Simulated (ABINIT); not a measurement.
## Phonon calculation of YbS (part 1 of 4)

The run: phonon calculation of YbS (2 atoms in the cell). Method and program: Kohn-Sham DFT of a periodic cell, LDA, DFT+U, JTH PAW LDA v2.0, spin-polarised (ABINIT 10.8.3).

The structure derives from an entry of the Crystallography Open Database.

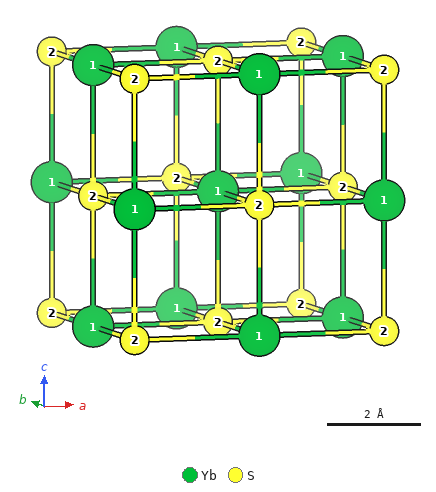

Figure 1. The input geometry (ball-and-stick view of the cell 4 times as large as that of the calculation, set on its symmetry axes, seen slightly off an axis; atoms are numbered from 1 in the order of the input). An atom can appear more than once, as a periodic image. Near neighbours in the periodic cell (some may lie outside the picture): Yb has 6 S at 2.84 Å; S has 6 Yb at 2.84 Å.

### Input
```
ndtset 2

pp_dirpath "./"
pseudos "Yb.LDA_PW-JTH.xml, S.LDA_PW-JTH.xml"

acell 7.585824019 7.585824019 7.585824019
rprim
     0.0000000000     0.7071067812     0.7071067812
     0.7071067812     0.0000000000     0.7071067812
     0.7071067812     0.7071067812     0.0000000000
ntypat 2
znucl 70 16
natom 2
typat 1 2
xred
            1/2            1/2            1/2
            0.0            0.0            0.0

ecut 408.170794 eV
pawecutdg 30.0

ngkpt 4 4 4
nshiftk 4
shiftk
     0.5000000000     0.5000000000     0.5000000000
     0.5000000000     0.0000000000     0.0000000000
     0.0000000000     0.5000000000     0.0000000000
     0.0000000000     0.0000000000     0.5000000000

ixc 7

nband 27
occopt 3
tsmear 0.05 eV

nsppol 2
spinat
     0.0000000000     0.0000000000     1.0000000000
     0.0000000000     0.0000000000     0.0000000000

usepawu 4
lpawu 3 -1
upawu 6.0 0.0 eV
jpawu 0.7 0.0 eV

nstep 80

prteig 0
prtebands 0
prtwf 0
prtden 0
prtpot 0

kptopt1 1
tolvrs1 1.0e-11
prtwf1 1
tolwfr1 1.0e-14
nbdbuf1 4
nline1 6

rfphon2 1
rfatpol2 1 2
rfdir2 1 1 1
getwfk2 1
kptopt2 2
nqpt2 1
qpt2 0.0 0.0 0.0
tolvrs2 1.0e-5
```

### File mrgddb.in
```
merged_DDB
YbS
2
runo_DS1_DDB
runo_DS2_DDB
```

### File anaddb.abi
```
ddb_filepath "merged_DDB"
output_file "anaddb.abo"
outdata_prefix "ana"
asr 1
chneut 0
dipdip 0
dieflag 0
enunit 0
eivec 1
nph1l 1
qph1l 0.0 0.0 0.0 1.0
```

Command:
```bash
abinit run.abi > log 2>&1
mrgddb < mrgddb.in > mrgddb.log 2>&1
anaddb anaddb.abi > anaddb.log 2>&1
```

### What the program printed
```
.Version 10.8.3 of ABINIT
 DATASET    1 : space group Fm -3 m (#225); Bravais cF (face-center cubic)
================================================================================
 Values of the parameters that define the memory need for DATASET  1.
     intxc =       0    ionmov =       0      iscf =      17    lmnmax =      32
     lnmax =       8     mgfft =      30  mpssoang =       4    mqgrid =    3001
     natom =       2  nloc_mem =       2    nspden =       2   nspinor =       1
    nsppol =       2      nsym =      48    n1xccc =       1    ntypat =       2
    occopt =       3   xclevel =       1
       mpw =         875          nfft =       27000          nkpt =          10
 PAW method is used; the additional fine FFT grid is defined by:
   mgfftf=        40    nfftf =     64000
================================================================================
================================================================================

 DATASET    2 : space group Fm -3 m (#225); Bravais cF (face-center cubic)
================================================================================
 Values of the parameters that define the memory need for DATASET  2 (RF).
     intxc =       0      iscf =       7    lmnmax =      32     lnmax =       8
     mgfft =      30  mpssoang =       4    mqgrid =    3001     natom =       2
  nloc_mem =       2    nspden =       2   nspinor =       1    nsppol =       2
      nsym =      48    n1xccc =       1    ntypat =       2    occopt =       3
   xclevel =       1
      nfft =       27000          nkpt =         128
================================================================================
================================================================================

--------------------------------------------------------------------------------
------------- Echo of variables that govern the present computation ------------
--------------------------------------------------------------------------------
 -outvars: echo values of preprocessed input variables --------
            acell      7.5858240190E+00  7.5858240190E+00  7.5858240190E+00 Bohr
              amu      1.73040000E+02  3.20660000E+01
             ecut      1.50000000E+01 Hartree
           getwfk1          0
           getwfk2          1
             iscf1         17
             iscf2          7
              ixc           7
           jdtset        1    2
            jpawu      2.57245255E-02  0.00000000E+00 Hartree
                       outvar_i_n : Printing only first  50 k-points.
           kptopt1          1
           kptopt2          2
         kptrlatt        4   -4    4     -4    4    4     -4   -4    4
          kptrlen      4.29119008E+01
            lpawu           3      -1
            natom           2
            nband1         27
            nband2         27
           nbdbuf1          4
           nbdbuf2          2
           ndtset           2
            ngfft          30      30      30
          ngfftdg          40      40      40
             nkpt1         10
             nkpt2        128
            nline1          6
            nline2          4
             nqpt1          0
             nqpt2          1
           nspden           2
           nsppol           2
            nstep          80
             nsym          48
           ntypat           2
                       prtocc : prtvol=0, do not print more k-points.
                       1.000000  1.000000  1.000000  1.000000  1.000000  1.000000
                       1.000000  1.000000  1.000000  1.000000  1.000000  1.000000
                       1.000000  1.000000  1.000000  0.000000  0.000000  0.000000
                       0.000000  0.000000  0.000000  0.000000  0.000000  0.000000
                       0.000000  0.000000  0.000000
                       1.000000  1.000000  1.000000  1.000000  1.000000  1.000000
                       1.000000  1.000000  1.000000  1.000000  1.000000  1.000000
                       1.000000  1.000000  1.000000  0.000000  0.000000  0.000000
                       0.000000  0.000000  0.000000  0.000000  0.000000  0.000000
                       0.000000  0.000000  0.000000
                       1.000000  1.000000  1.000000  1.000000  1.000000  1.000000
                       1.000000  1.000000  1.000000  1.000000  1.000000  1.000000
                       1.000000  1.000000  1.000000  0.000000  0.000000  0.000000
                       0.000000  0.000000  0.000000  0.000000  0.000000  0.000000
                       0.000000  0.000000  0.000000
                       1.000000  1.000000  1.000000  1.000000  1.000000  1.000000
                       1.000000  1.000000  1.000000  1.000000  1.000000  1.000000
                       1.000000  1.000000  1.000000  0.000000  0.000000  0.000000
                       0.000000  0.000000  0.000000  0.000000  0.000000  0.000000
                       0.000000  0.000000  0.000000
                       1.000000  1.000000  1.000000  1.000000  1.000000  1.000000
                       1.000000  1.000000  1.000000  1.000000  1.000000  1.000000
                       1.000000  1.000000  1.000000  0.000000  0.000000  0.000000
                       0.000000  0.000000  0.000000  0.000000  0.000000  0.000000
                       0.000000  0.000000  0.000000
                       1.000000  1.000000  1.000000  1.000000  1.000000  1.000000
                       1.000000  1.000000  1.000000  1.000000  1.000000  1.000000
                       1.000000  1.000000  1.000000  0.000000  0.000000  0.000000
                       0.000000  0.000000  0.000000  0.000000  0.000000  0.000000
                       0.000000  0.000000  0.000000
                       1.000000  1.000000  1.000000  1.000000  1.000000  1.000000
                       1.000000  1.000000  1.000000  1.000000  1.000000  1.000000
                       1.000000  1.000000  1.000000  0.000000  0.000000  0.000000
                       0.000000  0.000000  0.000000  0.000000  0.000000  0.000000
                       0.000000  0.000000  0.000000
                       1.000000  1.000000  1.000000  1.000000  1.000000  1.000000
                       1.000000  1.000000  1.000000  1.000000  1.000000  1.000000
                       1.000000  1.000000  1.000000  0.000000  0.000000  0.000000
                       0.000000  0.000000  0.000000  0.000000  0.000000  0.000000
                       0.000000  0.000000  0.000000
                       1.000000  1.000000  1.000000  1.000000  1.000000  1.000000
                       1.000000  1.000000  1.000000  1.000000  1.000000  1.000000
                       1.000000  1.000000  1.000000  0.000000  0.000000  0.000000
                       0.000000  0.000000  0.000000  0.000000  0.000000  0.000000
                       0.000000  0.000000  0.000000
                       1.000000  1.000000  1.000000  1.000000  1.000000  1.000000
                       1.000000  1.000000  1.000000  1.000000  1.000000  1.000000
                       1.000000  1.000000  1.000000  0.000000  0.000000  0.000000
                       0.000000  0.000000  0.000000  0.000000  0.000000  0.000000
                       0.000000  0.000000  0.000000
                       1.000000  1.000000  1.000000  1.000000  1.000000  1.000000
                       1.000000  1.000000  1.000000  1.000000  1.000000  1.000000
                       1.000000  1.000000  1.000000  0.000000  0.000000  0.000000
                       0.000000  0.000000  0.000000  0.000000  0.000000  0.000000
                       0.000000  0.000000  0.000000
                       1.000000  1.000000  1.000000  1.000000  1.000000  1.000000
                       1.000000  1.000000  1.000000  1.000000  1.000000  1.000000
                       1.000000  1.000000  1.000000  0.000000  0.000000  0.000000
                       0.000000  0.000000  0.000000  0.000000  0.000000  0.000000
                       0.000000  0.000000  0.000000
                       1.000000  1.000000  1.000000  1.000000  1.000000  1.000000
                       1.000000  1.000000  1.000000  1.000000  1.000000  1.000000
                       1.000000  1.000000  1.000000  0.000000  0.000000  0.000000
                       0.000000  0.000000  0.000000  0.000000  0.000000  0.000000
                       0.000000  0.000000  0.000000
                       1.000000  1.000000  1.000000  1.000000  1.000000  1.000000
                       1.000000  1.000000  1.000000  1.000000  1.000000  1.000000
                       1.000000  1.000000  1.000000  0.000000  0.000000  0.000000
                       0.000000  0.000000  0.000000  0.000000  0.000000  0.000000
                       0.000000  0.000000  0.000000
                       1.000000  1.000000  1.000000  1.000000  1.000000  1.000000
                       1.000000  1.000000  1.000000  1.000000  1.000000  1.000000
                       1.000000  1.000000  1.000000  0.000000  0.000000  0.000000
                       0.000000  0.000000  0.000000  0.000000  0.000000  0.000000
                       0.000000  0.000000  0.000000
                       1.000000  1.000000  1.000000  1.000000  1.000000  1.000000
                       1.000000  1.000000  1.000000  1.000000  1.000000  1.000000
                       1.000000  1.000000  1.000000  0.000000  0.000000  0.000000
                       0.000000  0.000000  0.000000  0.000000  0.000000  0.000000
                       0.000000  0.000000  0.000000
                       1.000000  1.000000  1.000000  1.000000  1.000000  1.000000
                       1.000000  1.000000  1.000000  1.000000  1.000000  1.000000
                       1.000000  1.000000  1.000000  0.000000  0.000000  0.000000
                       0.000000  0.000000  0.000000  0.000000  0.000000  0.000000
                       0.000000  0.000000  0.000000
                       1.000000  1.000000  1.000000  1.000000  1.000000  1.000000
                       1.000000  1.000000  1.000000  1.000000  1.000000  1.000000
                       1.000000  1.000000  1.000000  0.000000  0.000000  0.000000
                       0.000000  0.000000  0.000000  0.000000  0.000000  0.000000
                       0.000000  0.000000  0.000000
                       1.000000  1.000000  1.000000  1.000000  1.000000  1.000000
                       1.000000  1.000000  1.000000  1.000000  1.000000  1.000000
                       1.000000  1.000000  1.000000  0.000000  0.000000  0.000000
                       0.000000  0.000000  0.000000  0.000000  0.000000  0.000000
                       0.000000  0.000000  0.000000
                       1.000000  1.000000  1.000000  1.000000  1.000000  1.000000
                       1.000000  1.000000  1.000000  1.000000  1.000000  1.000000
                       1.000000  1.000000  1.000000  0.000000  0.000000  0.000000
                       0.000000  0.000000  0.000000  0.000000  0.000000  0.000000
                       0.000000  0.000000  0.000000
                       1.000000  1.000000  1.000000  1.000000  1.000000  1.000000
                       1.000000  1.000000  1.000000  1.000000  1.000000  1.000000
                       1.000000  1.000000  1.000000  0.000000  0.000000  0.000000
                       0.000000  0.000000  0.000000  0.000000  0.000000  0.000000
                       0.000000  0.000000  0.000000
                       1.000000  1.000000  1.000000  1.000000  1.000000  1.000000
                       1.000000  1.000000  1.000000  1.000000  1.000000  1.000000
                       1.000000  1.000000  1.000000  0.000000  0.000000  0.000000
                       0.000000  0.000000  0.000000  0.000000  0.000000  0.000000
                       0.000000  0.000000  0.000000
                       1.000000  1.000000  1.000000  1.000000  1.000000  1.000000
                       1.000000  1.000000  1.000000  1.000000  1.000000  1.000000
                       1.000000  1.000000  1.000000  0.000000  0.000000  0.000000
                       0.000000  0.000000  0.000000  0.000000  0.000000  0.000000
                       0.000000  0.000000  0.000000
                       1.000000  1.000000  1.000000  1.000000  1.000000  1.000000
                       1.000000  1.000000  1.000000  1.000000  1.000000  1.000000
                       1.000000  1.000000  1.000000  0.000000  0.000000  0.000000
                       0.000000  0.000000  0.000000  0.000000  0.000000  0.000000
                       0.000000  0.000000  0.000000
                       1.000000  1.000000  1.000000  1.000000  1.000000  1.000000
                       1.000000  1.000000  1.000000  1.000000  1.000000  1.000000
                       1.000000  1.000000  1.000000  0.000000  0.000000  0.000000
                       0.000000  0.000000  0.000000  0.000000  0.000000  0.000000
                       0.000000  0.000000  0.000000
                       1.000000  1.000000  1.000000  1.000000  1.000000  1.000000
                       1.000000  1.000000  1.000000  1.000000  1.000000  1.000000
                       1.000000  1.000000  1.000000  0.000000  0.000000  0.000000
                       0.000000  0.000000  0.000000  0.000000  0.000000  0.000000
                       0.000000  0.000000  0.000000
                       1.000000  1.000000  1.000000  1.000000  1.000000  1.000000
                       1.000000  1.000000  1.000000  1.000000  1.000000  1.000000
                       1.000000  1.000000  1.000000  0.000000  0.000000  0.000000
                       0.000000  0.000000  0.000000  0.000000  0.000000  0.000000
                       0.000000  0.000000  0.000000
                       1.000000  1.000000  1.000000  1.000000  1.000000  1.000000
                       1.000000  1.000000  1.000000  1.000000  1.000000  1.000000
                       1.000000  1.000000  1.000000  0.000000  0.000000  0.000000
                       0.000000  0.000000  0.000000  0.000000  0.000000  0.000000
                       0.000000  0.000000  0.000000
                       1.000000  1.000000  1.000000  1.000000  1.000000  1.000000
                       1.000000  1.000000  1.000000  1.000000  1.000000  1.000000
                       1.000000  1.000000  1.000000  0.000000  0.000000  0.000000
                       0.000000  0.000000  0.000000  0.000000  0.000000  0.000000
                       0.000000  0.000000  0.000000
                       1.000000  1.000000  1.000000  1.000000  1.000000  1.000000
                       1.000000  1.000000  1.000000  1.000000  1.000000  1.000000
                       1.000000  1.000000  1.000000  0.000000  0.000000  0.000000
                       0.000000  0.000000  0.000000  0.000000  0.000000  0.000000
                       0.000000  0.000000  0.000000
                       1.000000  1.000000  1.000000  1.000000  1.000000  1.000000
                       1.000000  1.000000  1.000000  1.000000  1.000000  1.000000
                       1.000000  1.000000  1.000000  0.000000  0.000000  0.000000
                       0.000000  0.000000  0.000000  0.000000  0.000000  0.000000
                       0.000000  0.000000  0.000000
                       1.000000  1.000000  1.000000  1.000000  1.000000  1.000000
                       1.000000  1.000000  1.000000  1.000000  1.000000  1.000000
                       1.000000  1.000000  1.000000  0.000000  0.000000  0.000000
                       0.000000  0.000000  0.000000  0.000000  0.000000  0.000000
                       0.000000  0.000000  0.000000
                       1.000000  1.000000  1.000000  1.000000  1.000000  1.000000
                       1.000000  1.000000  1.000000  1.000000  1.000000  1.000000
                       1.000000  1.000000  1.000000  0.000000  0.000000  0.000000
                       0.000000  0.000000  0.000000  0.000000  0.000000  0.000000
                       0.000000  0.000000  0.000000
                       1.000000  1.000000  1.000000  1.000000  1.000000  1.000000
                       1.000000  1.000000  1.000000  1.000000  1.000000  1.000000
                       1.000000  1.000000  1.000000  0.000000  0.000000  0.000000
                       0.000000  0.000000  0.000000  0.000000  0.000000  0.000000
                       0.000000  0.000000  0.000000
                       1.000000  1.000000  1.000000  1.000000  1.000000  1.000000
                       1.000000  1.000000  1.000000  1.000000  1.000000  1.000000
                       1.000000  1.000000  1.000000  0.000000  0.000000  0.000000
                       0.000000  0.000000  0.000000  0.000000  0.000000  0.000000
                       0.000000  0.000000  0.000000
                       1.000000  1.000000  1.000000  1.000000  1.000000  1.000000
                       1.000000  1.000000  1.000000  1.000000  1.000000  1.000000
                       1.000000  1.000000  1.000000  0.000000  0.000000  0.000000
                       0.000000  0.000000  0.000000  0.000000  0.000000  0.000000
                       0.000000  0.000000  0.000000
                       1.000000  1.000000  1.000000  1.000000  1.000000  1.000000
                       1.000000  1.000000  1.000000  1.000000  1.000000  1.000000
                       1.000000  1.000000  1.000000  0.000000  0.000000  0.000000
                       0.000000  0.000000  0.000000  0.000000  0.000000  0.000000
                       0.000000  0.000000  0.000000
                       1.000000  1.000000  1.000000  1.000000  1.000000  1.000000
                       1.000000  1.000000  1.000000  1.000000  1.000000  1.000000
                       1.000000  1.000000  1.000000  0.000000  0.000000  0.000000
                       0.000000  0.000000  0.000000  0.000000  0.000000  0.000000
                       0.000000  0.000000  0.000000
                       1.000000  1.000000  1.000000  1.000000  1.000000  1.000000
                       1.000000  1.000000  1.000000  1.000000  1.000000  1.000000
                       1.000000  1.000000  1.000000  0.000000  0.000000  0.000000
                       0.000000  0.000000  0.000000  0.000000  0.000000  0.000000
                       0.000000  0.000000  0.000000
                       1.000000  1.000000  1.000000  1.000000  1.000000  1.000000
                       1.000000  1.000000  1.000000  1.000000  1.000000  1.000000
```

Time and hardware: the LDA+U phonon run behind this took 5 min of wall time on one thread of Arm Neoverse V1. The host was shared with other jobs.
